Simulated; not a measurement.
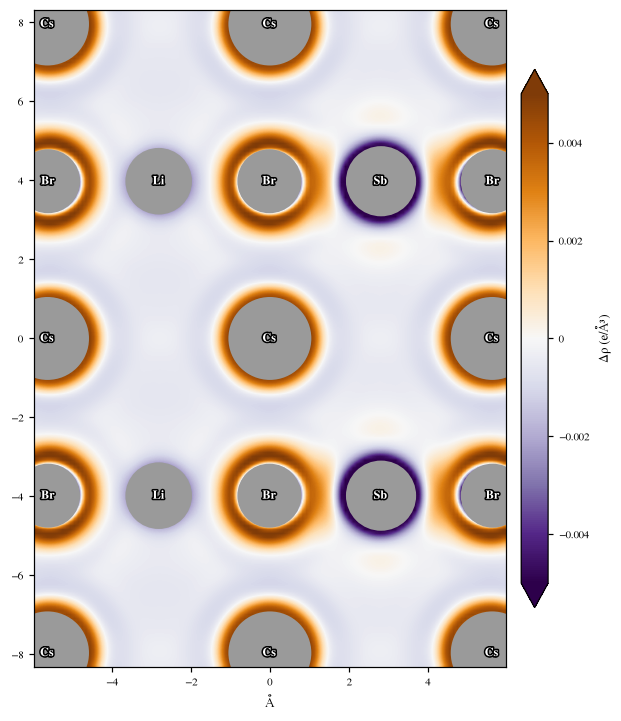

Cs2LiSbBr6: difference of two self-consistent densities at the same geometry, ρ(PBEsol) − ρ(LDA), on the (101) plane of the conventional cell. Grey discs cover the cores, where the PAW densities can't be compared. Cores are masked to 1.0 Å (Cs), 0.8 Å (Li), 0.9 Å (Sb) and 0.8 Å (Br).

Space group Fm-3m. Spin-orbit coupling, left out here, splits and shifts the levels of such heavy elements, by tenths of an eV up to several eV. The cell comes from a database of computed structures, not from a measurement.

Both runs: unnamed code, scalar-relativistic, plane waves and PAW, same cutoff, k-points and PAW files (made with PBE).

> How does the change of level move the electrons?

Against LDA, and outside the masked cores, the largest gain, 0.005 e/Å³, lies 1.0 Å from a bromine nucleus, and the largest loss lies at the edge of the masked core of Sb.
Bader charges are Cs +0.85, Li +0.90, Sb +1.31 and Br −0.65 e with LDA and Cs +0.86, Li +0.91, Sb +1.34 and Br −0.66 e with PBEsol.
At this volume the pressure is −3 GPa with LDA and −1 GPa with PBEsol.
The gap on the mesh is 2.25 eV with LDA and 2.29 eV with PBEsol.

Run times: of two timed runs behind this (inputs of 10 atoms), the shorter took 48 s of wall time and the longer 51 s, on 2 threads of Arm Neoverse N1. Launch command: `dft run input.yaml --threads 2 --pin off --max-ram 4096MiB --backend cpu --events-out ev --progress --plain --runs-dir out`. The hosts were shared, and the program was a development build.
